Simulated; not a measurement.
**Rb (Im-3m): phonon-mediated transition temperature**

What Tc do the phonons of Rb (Im-3m) give, and how does it depend on μ*? The cell shown first is a relaxed one, from steps not shown here.

Method: DFT PBE, scalar-relativistic, plane waves, PseudoDojo norm-conserving pseudopotentials, in the first sound run; inputs show where later runs differ.

**1. The cell after earlier relaxation steps**

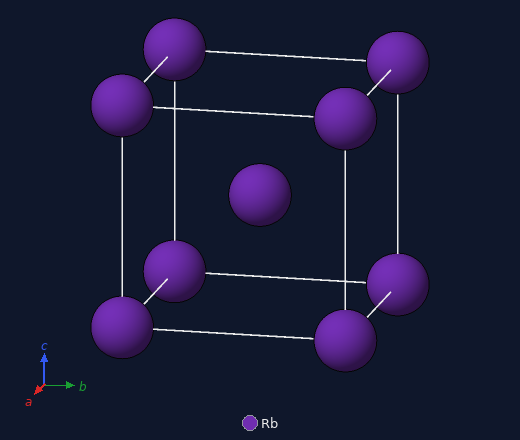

The cell as given, slightly off an axis (rubidium purple). This picture shows the conventional cell, with its axes. Some periodic images of atoms are drawn too.

**2. Resistivity: PseudoDojo files**

The run that gives the couplings also evaluates McMillan's and Allen and Dynes's formulas and, where asked, the Eliashberg equations, over a range of μ*.

input.yaml

```yaml
crystal:
  lattice:
    - [-2.8361822439, 2.8361822439, 2.8361822439]
    - [2.8361822439, -2.8361822439, 2.8361822439]
    - [2.8361822439, 2.8361822439, -2.8361822439]
  atoms:
    - { symbol: Rb, position: [0.0, 0.0, 0.0] }
kpoints:
  mp_grid: { grid: [6, 6, 6] }
hamiltonian:
  xc: pbe
  pseudopotentials: { kind: nc, accuracy: standard }
scf:
  occupations: { method: methfessel_paxton, width: 0.2 }
output:
  eigenvalues: true
phonons:
  method: dfpt
  qmesh: [2, 2, 2]
  temperatures: { t_max: 1000, t_step: 50 }
  qpath:
    path:
      - [[0.0, 0.0, 0.0], [0.5, -0.5, 0.5], [0.0, 0.0, 0.5], [0.0, 0.0, 0.0], [0.25, 0.25, 0.25], [0.5, -0.5, 0.5]]
      - [[0.25, 0.25, 0.25], [0.0, 0.0, 0.5]]
    npoints: 10
  electrical_resistivity:
    mesh: [8, 8, 8]
    temperatures: [20.0, 50.0, 80.0, 100.0, 150.0, 200.0, 273.0, 300.0, 400.0, 500.0, 600.0, 800.0]
  superconductivity: { mesh: [8, 8, 8], eliashberg_equations: false }
```

The run is started by

```bash
dft run input.yaml --threads 4 --pin off --max-ram 10240MiB --backend cpu --events-out ev --progress --plain --runs-dir out
```

Numbers of over 12 decimals in the logs are rounded to 6 here.

Log:

```text
Engine: dft, aarch64-unknown-linux-gnu
Pseudopotentials: kind: nc
Pseudopotential: Rb, nc, valence charge 9, recommended cutoff 630 eV (normal), Rb.nc.paw (PseudoDojo's, or run here from an input of PseudoDojo's; its table is named by hamiltonian.pseudopotentials.accuracy)
Functional definition: PBE
  parameter kappa = 0.804
  parameter beta = 0.066725
  exchange = pbe_x(kappa = kappa, mu = beta*pi^2/3)
  correlation = pbe_c(beta = beta)
Crystal: 1 atoms, lattice volume = 91.256 Å³
Basis set: ecut = 630 eV, 3319 PW (Γ), exchange–correlation on 90×90×90 points (8 copies of the dense FFT grid, shifted against one another)
Bands: 9, of which v1, the nominal top of the filled ones, is band 5 counted from 1 (4 counted from 0)
Symmetry: 48 space group operations
k-points: 16 of 216
Non-local potential: Rb, projectors of the file, l = 0: 2, l = 1: 2, l = 2: 2, l = 3: 1
Initial density: superposition of atomic densities (chi_scale 0.1, normalization cell)
Initial wavefunctions: pseudopotential atomic-orbital guess
Functional: x = pbe(κ = 0.804, μ = 0.219515), c = pbe(β = 0.066725)
SCF iter   1: F=—  HF=-734.794035 eV  |F-HF|=—  |Δ(HF+E_count)|=         —  Δρ=2.53e-3  dr2=1.80e-2  ethr=3.10e-3  ⟨swp⟩=6.6  Hψ=1251  notcnv=0
preconditioner: auto → none  [insulator: Δε(μ)=0.228 eV  Ē_g=3.650 eV  σ=0.200 eV  W_gap=0.59  n_scr=12 (ndim 8)  ℏωp=3.9 eV  f_vac=0.000  D(μ)=1.88/eV (n_scr^D=12)  ε∞_Penn≈2.1]
SCF iter   2: F=—  HF=-734.790680 eV  |F-HF|=—  |Δ(HF+E_count)|=   3.36e-3  S|Δr|=    0.00e0  Δρ=9.21e-4  dr2=2.22e-3  ethr=2.00e-4  ⟨swp⟩=2.0  Hψ=321  notcnv=0
SCF iter   3: F=—  HF=-734.791278 eV  |F-HF|=—  |Δ(HF+E_count)|=   5.98e-4  S|Δr|=    0.00e0  Δρ=3.11e-4  dr2=1.41e-4  ethr=2.47e-5  ⟨swp⟩=2.1  Hψ=199  notcnv=0
SCF iter   4: F=—  HF=-734.791366 eV  |F-HF|=—  |Δ(HF+E_count)|=   8.79e-5  S|Δr|=    0.00e0  Δρ=2.74e-5  dr2=3.32e-7  ethr=1.57e-6  ⟨swp⟩=2.1  Hψ=177  notcnv=0
SCF iter   5: F=—  HF=-734.791382 eV  |F-HF|=—  |Δ(HF+E_count)|=   1.59e-5  S|Δr|=    0.00e0  Δρ=7.08e-6  dr2=3.38e-8  ethr=3.69e-9  ⟨swp⟩=2.2  Hψ=210  notcnv=0
SCF iter   6: F=—  HF=-734.791382 eV  |F-HF|=—  |Δ(HF+E_count)|=   7.16e-9  S|Δr|=    0.00e0  Δρ=8.53e-7  dr2=5.36e-10  ethr=3.76e-10  ⟨swp⟩=2.2  Hψ=213  notcnv=0
SCF iter   7: F=-734.791382 eV  HF=-734.791382 eV  |F-HF|=6.82e-13  |Δ(HF+E_count)|=  5.37e-11  S|Δr|=    0.00e0  Δρ=3.59e-8  dr2=1.36e-12  ethr=1.00e-12  ⟨swp⟩=6.9  Hψ=962  notcnv=0
SCF 1 converged in 7 iterations: F = -734.791382 eV  dr2 = 1.36e-12
NSCF: frozen V_eff on 16 k-points
NSCF: frozen V_eff on 30 k-points
DFPT response loops at q = (0, 0, 0) (fractional): preconditioner auto → Kerker (q_TF=auto, 1.854 Å⁻¹) (partly filled bands, converged f_vac=0.000); β = 1.00, the filter's whole step (`scf.mixing.beta` (0.50) is not read by the response loops under this deck's `scf.mixing.preconditioner`; to damp them name `kerker` or `kerker_dos`, under which they read `scf.mixing.beta`, and type it under 1.00, their step now; both keys bind the ground state too); Broyden in place of MSR1
NSCF: frozen V_eff on 136 k-points
DFPT response loops at q = (0, 0, -0.5) (fractional): mixed as the last ones told, above
NSCF: frozen V_eff on 60 k-points
DFPT response loops at q = (-0.5, -0.5, -0.5) (fractional): mixed as the last ones told, above
SCF iter   1: F=—  HF=-734.794035 eV  |F-HF|=—  |Δ(HF+E_count)|=         —  Δρ=2.53e-3  dr2=1.80e-2  ethr=3.10e-3  ⟨swp⟩=6.6  Hψ=1251  notcnv=0
SCF iter   2: F=—  HF=-734.790680 eV  |F-HF|=—  |Δ(HF+E_count)|=   3.36e-3  S|Δr|=    0.00e0  Δρ=9.21e-4  dr2=2.22e-3  ethr=2.00e-4  ⟨swp⟩=2.0  Hψ=321  notcnv=0
SCF iter   3: F=—  HF=-734.791278 eV  |F-HF|=—  |Δ(HF+E_count)|=   5.98e-4  S|Δr|=    0.00e0  Δρ=3.11e-4  dr2=1.41e-4  ethr=2.47e-5  ⟨swp⟩=2.1  Hψ=199  notcnv=0
SCF iter   4: F=—  HF=-734.791366 eV  |F-HF|=—  |Δ(HF+E_count)|=   8.79e-5  S|Δr|=    0.00e0  Δρ=2.74e-5  dr2=3.32e-7  ethr=1.57e-6  ⟨swp⟩=2.1  Hψ=177  notcnv=0
SCF iter   5: F=—  HF=-734.791382 eV  |F-HF|=—  |Δ(HF+E_count)|=   1.59e-5  S|Δr|=    0.00e0  Δρ=7.08e-6  dr2=3.38e-8  ethr=3.69e-9  ⟨swp⟩=2.2  Hψ=210  notcnv=0
SCF iter   6: F=—  HF=-734.791382 eV  |F-HF|=—  |Δ(HF+E_count)|=   7.16e-9  S|Δr|=    0.00e0  Δρ=8.53e-7  dr2=5.36e-10  ethr=3.76e-10  ⟨swp⟩=2.2  Hψ=213  notcnv=0
SCF iter   7: F=-734.791382 eV  HF=-734.791382 eV  |F-HF|=4.55e-13  |Δ(HF+E_count)|=  5.37e-11  S|Δr|=    0.00e0  Δρ=3.57e-8  dr2=1.34e-12  ethr=1.00e-12  ⟨swp⟩=1.9  Hψ=452  notcnv=0
SCF 2 converged in 7 iterations: F = -734.791382 eV  dr2 = 1.34e-12
NSCF: frozen V_eff on 29 k-points
SCF converged after 7 iterations
Stability not checked: this state was not tested for a lower state beside it, because cold or Methfessel-Paxton smearing, or corrected tetrahedra, fill the levels in a way that the test cannot read (fill_not_monotonic; see scf.lower_state_search)
Free energy (F): -734.791382 eV
Harris-Foulkes:  -734.791382 eV  (|F-HF|=6.82e-13)
Internal energy: -734.781621 eV  (E = F + TS)
E sigma→0 (E₀):  -734.788941 eV
Entropy (-TS):   -0.009761 eV (-9.761 meV/atom)
Fermi energy:    1.979358 eV
--- Per-component energies (eV) ---
  E_band       = -118.741621
  E_kinetic    = 196.447918
  E_local      = -534.966987  (includes V_loc(G=0)·N_el)
  E_nonlocal   = -26.764342
  E_hartree    = 193.607555
  E_xc         = -188.949856
  E_vxc        = -140.673342  (∫ρ·V_xc dr)
  E_ewald      = -374.155910
  E_smearing   = -0.009761  (= −TS)
  E_closure    = -0.000000  (closes the sum)
  Σ components = -734.791382   (vs F -734.791382, Δ=0.00e0)
--- Band table (eV; the first three rows and the last of 16) ---
  k-point 0: bands = ["-26.9405", "-10.9813", "-10.9813", "-10.9813", "0.0000", "5.6450", "5.6450", "5.6450", "6.5767"]
  k-point 1: bands = ["-26.9395", "-11.0054", "-10.9892", "-10.9813", "0.3225", "5.0542", "5.2643", "5.9424", "6.3149"]
  k-point 2: bands = ["-26.9374", "-11.0526", "-11.0050", "-10.9812", "1.2071", "3.7976", "4.7505", "6.4256", "6.5901"]
  k-point 15: bands = ["-26.9331", "-11.0492", "-11.0492", "-11.0492", "3.2289", "3.2289", "5.2075", "5.2075", "5.2075"]
--- Phonons (Γ-DFPT): 1 representative perturbation + reference (Σ response iterations 4) ---
  ASR residual: 2.699e-5 → 0.000e0 eV/Å²; symmetrization residual: 1.016e-20 eV/Å²
  ASR residual per site (eV/Å²): 2.70e-5
  Γ frequencies (cm⁻¹): 0.00 0.00 0.00
--- Phonons (arbitrary-q DFPT): 3 irreducible q on the 2×2×2 mesh ---
  q = [0.0000, 0.0000, 0.0000] (star 1, of the zone-centre solve; hermiticity 1.87e-24, symmetrization 1.00e-15): -0.00 -0.00 -0.00
[...]
400.00      2.3812e1              no      2.3812e1      2.3812e1      2.3812e1        2.5266e1          2.4110e1
    500.00      2.9813e1              no      2.9813e1      2.9813e1      2.9813e1        3.1658e1          3.0212e1
    600.00      3.5836e1              no      3.5836e1      3.5836e1      3.5836e1        3.8099e1          3.6356e1
    800.00      4.7964e1              no      4.7964e1      4.7964e1      4.7964e1        5.1131e1          4.8797e1
  mean free path at 20 K (of a tensor a third of its trace): 352 nm by what each carries, 299 by the Fermi surface alone
  Hall coefficient in a weak field at 20 K (a third of the trace): -5.326e-10 m³/C (as a tensor it moves by 19.9 % between the two finest meshes); by each state's relaxation time: -5.724e-10 m³/C; by a constant relaxation time: -5.376e-10 m³/C
  mean free path at 50 K (of a tensor a third of its trace): 99.1 nm by what each carries, 91.6 by the Fermi surface alone
  Hall coefficient in a weak field at 50 K (a third of the trace): -5.308e-10 m³/C (as a tensor it moves by 13.3 % between the two finest meshes); by each state's relaxation time: -5.437e-10 m³/C; by a constant relaxation time: -5.374e-10 m³/C
  mean free path at 80 K (of a tensor a third of its trace): 59.6 nm by what each carries, 55.5 by the Fermi surface alone
  Hall coefficient in a weak field at 80 K (a third of the trace): -5.305e-10 m³/C (as a tensor it moves by 12.4 % between the two finest meshes); by each state's relaxation time: -5.413e-10 m³/C; by a constant relaxation time: -5.368e-10 m³/C
  mean free path at 100 K (of a tensor a third of its trace): 47.3 nm by what each carries, 44.0 by the Fermi surface alone
  Hall coefficient in a weak field at 100 K (a third of the trace): -5.303e-10 m³/C (as a tensor it moves by 12.0 % between the two finest meshes); by each state's relaxation time: -5.407e-10 m³/C; by a constant relaxation time: -5.364e-10 m³/C
  mean free path at 150 K (of a tensor a third of its trace): 31.3 nm by what each carries, 29.1 by the Fermi surface alone
  Hall coefficient in a weak field at 150 K (a third of the trace): -5.301e-10 m³/C (as a tensor it moves by 11.2 % between the two finest meshes); by each state's relaxation time: -5.400e-10 m³/C; by a constant relaxation time: -5.359e-10 m³/C
  mean free path at 200 K (of a tensor a third of its trace): 23.4 nm by what each carries, 21.8 by the Fermi surface alone
  Hall coefficient in a weak field at 200 K (a third of the trace): -5.300e-10 m³/C (as a tensor it moves by 10.7 % between the two finest meshes); by each state's relaxation time: -5.398e-10 m³/C; by a constant relaxation time: -5.357e-10 m³/C
  mean free path at 273 K (of a tensor a third of its trace): 17.1 nm by what each carries, 15.9 by the Fermi surface alone
  Hall coefficient in a weak field at 273 K (a third of the trace): -5.301e-10 m³/C (as a tensor it moves by 10.2 % between the two finest meshes); by each state's relaxation time: -5.398e-10 m³/C; by a constant relaxation time: -5.356e-10 m³/C
  mean free path at 300 K (of a tensor a third of its trace): 15.6 nm by what each carries, 14.5 by the Fermi surface alone
  Hall coefficient in a weak field at 300 K (a third of the trace): -5.302e-10 m³/C (as a tensor it moves by 10.0 % between the two finest meshes); by each state's relaxation time: -5.399e-10 m³/C; by a constant relaxation time: -5.356e-10 m³/C
  mean free path at 400 K (of a tensor a third of its trace): 11.7 nm by what each carries, 10.9 by the Fermi surface alone
  Hall coefficient in a weak field at 400 K (a third of the trace): -5.305e-10 m³/C (as a tensor it moves by 9.8 % between the two finest meshes); by each state's relaxation time: -5.403e-10 m³/C; by a constant relaxation time: -5.356e-10 m³/C
  mean free path at 500 K (of a tensor a third of its trace): 9.32 nm by what each carries, 8.67 by the Fermi surface alone
  Hall coefficient in a weak field at 500 K (a third of the trace): -5.308e-10 m³/C (as a tensor it moves by 9.6 % between the two finest meshes); by each state's relaxation time: -5.407e-10 m³/C; by a constant relaxation time: -5.354e-10 m³/C
  mean free path at 600 K (of a tensor a third of its trace): 7.77 nm by what each carries, 7.21 by the Fermi surface alone
  Hall coefficient in a weak field at 600 K (a third of the trace): -5.308e-10 m³/C (as a tensor it moves by 9.7 % between the two finest meshes); by each state's relaxation time: -5.412e-10 m³/C; by a constant relaxation time: -5.351e-10 m³/C
  mean free path at 800 K (of a tensor a third of its trace): 5.85 nm by what each carries, 5.39 by the Fermi surface alone
  Hall coefficient in a weak field at 800 K (a third of the trace): -5.300e-10 m³/C (as a tensor it moves by 9.7 % between the two finest meshes); by each state's relaxation time: -5.417e-10 m³/C; by a constant relaxation time: -5.339e-10 m³/C
  the resistivity times a path that all electrons share, by the Fermi surface of the deck's mesh alone (a third of the trace): 2.584e-15 Ω·m²
  not converged in the mesh (λ; λ_tr; the resistivity at 20 K by 56.91 %; the resistivity at 50 K by 49.50 %; the resistivity at 80 K by 48.47 %; the resistivity at 100 K by 47.96 %; the resistivity at 150 K by 46.30 %; the resistivity at 200 K by 45.64 %; the resistivity at 273 K by 45.35 %; the resistivity at 300 K by 44.31 %; the resistivity at 400 K by 45.32 %; the resistivity at 500 K by 45.49 %; the resistivity [...]
  vibrations of 8 cells: unjudged by the run; compare a larger repeat
  the changes of the potential over all sites missed a rigid shift's by 0.00 % (the site terms' by 0.00 %)
  between the force constants' wavevectors the phonons are obtained by Fourier interpolation alone: along a vector of fewer than three repeats the shortest translation of the supercell is 9.825 Å, and under 12.281 Å the phonon self-energy is left out by default: enlarge phonons.supercell (under dfpt, phonons.qmesh)
--- Superconductivity: potentials and phonons of a 2×2×2 supercell ---
  pairing by harmonic phonons, in the closed forms alone; spin fluctuations are left out, and so is spin–orbit coupling
           mesh         λ    ħω_log (meV)  μ* declared at (meV)
          8×8×8    0.2113           2.615                3.625
          4×4×4    0.2740           2.063                3.383
  λ by the species' shares of the modes' patterns: Rb 0.2113
  transition temperature on the deck's mesh (K), isotropic and anisotropic, restricted to the Fermi surface (FSR) and over the full bandwidth (FBW), and the last with the density of states resolved in a narrower window:
        μ*   McMillan   Allen–Dynes      iso. FSR      iso. FBW    aniso. FSR    aniso. FBW  narrow window
      0.08      0.001         0.001             -             -             -             -              -
      0.10      0.000         0.000             -             -             -             -              -
      0.12      0.000         0.000             -             -             -             -              -
      0.13      0.000         0.000             -             -             -             -              -
      0.14      0.000         0.000             -             -             -             -              -
      0.16      0.000         0.000             -             -             -             -              -
      0.20          -             -             -             -             -             -              -
  not judged without the Eliashberg equations: between neighbouring meshes, the two finest first, λ moves by 29.68 %
  vibrations of 8 cells: unjudged by the run; compare a larger repeat
  the changes of the potential over all sites missed a rigid shift's by 0.00 % (the site terms' by 0.00 %)
  between the force constants' wavevectors the phonons are obtained by Fourier interpolation alone: along a vector of fewer than three repeats the shortest translation of the supercell is 9.825 Å, and under 12.281 Å the phonon self-energy is left out by default: enlarge phonons.supercell (under dfpt, phonons.qmesh)
```

The job ended after 21 s (4 threads of Arm Neoverse V1, shared host; peak memory 1 GiB).

The column dr2 measures how far the density is from self-consistency, as an energy; F and HF (Harris–Foulkes) agree once it is small.

Numbers from this step:

```
volume per atom                                                                : 91.26 Å³
metallic on mesh                                                               : yes
gap on the k-mesh                                                              : 0 eV
zero point energy                                                              : 0.005530 eV/cell
share of imaginary modes in the plain interpolation between solved wavevectors : 0
highest frequency, solved or plainly interpolated                              : 46.7 cm⁻¹
Debye temperature (second moment)                                              : 59 K
resistivity at 300 K                                                           : 17.83 μΩ cm
coupling constant λ                                                            : 0.2113
density of states at the Fermi level                                           : 0.464 states/eV a spin and cell
log mean phonon energy ħω_log                                                  : 2.615 meV
transport coupling constant λ_tr                                               : 0.2152, 0.2152, 0.2152 (xx, yy, zz)
Drude plasma energy                                                            : 3.707, 3.707, 3.707 eV (xx, yy, zz)
resistivity times mean free path                                               : 25.84, 25.84, 25.84 × 10⁻¹⁶ Ω m² (xx, yy, zz)
second-moment phonon energy ħω₂                                                : 3.625 meV
coupling λ by branch                                                           : 0.0888, 0.03, 0.0925 (branches by rank of frequency)
```

An empty cell: under 1 mK by a formula, or no transition down to the floor of the Eliashberg search. Transition temperatures:

```csv
μ*,McMillan Tc (K),Allen–Dynes Tc (K)
0.08,-,-
0.1,-,-
0.12,-,-
0.13,-,-
0.14,-,-
0.16,-,-
0.2,-,-
```

(Continued in part 2 of 2.)

[Logs are printed without paths, hosts, clocks, repeated set-up lines and the standing remarks that a program may print on its own settings, such as how far it seeks lower states.]

[Hosts, paths, dates, database ids (printed as entryN), source tags and the programs' standing remarks are cut or masked in the printed files.]
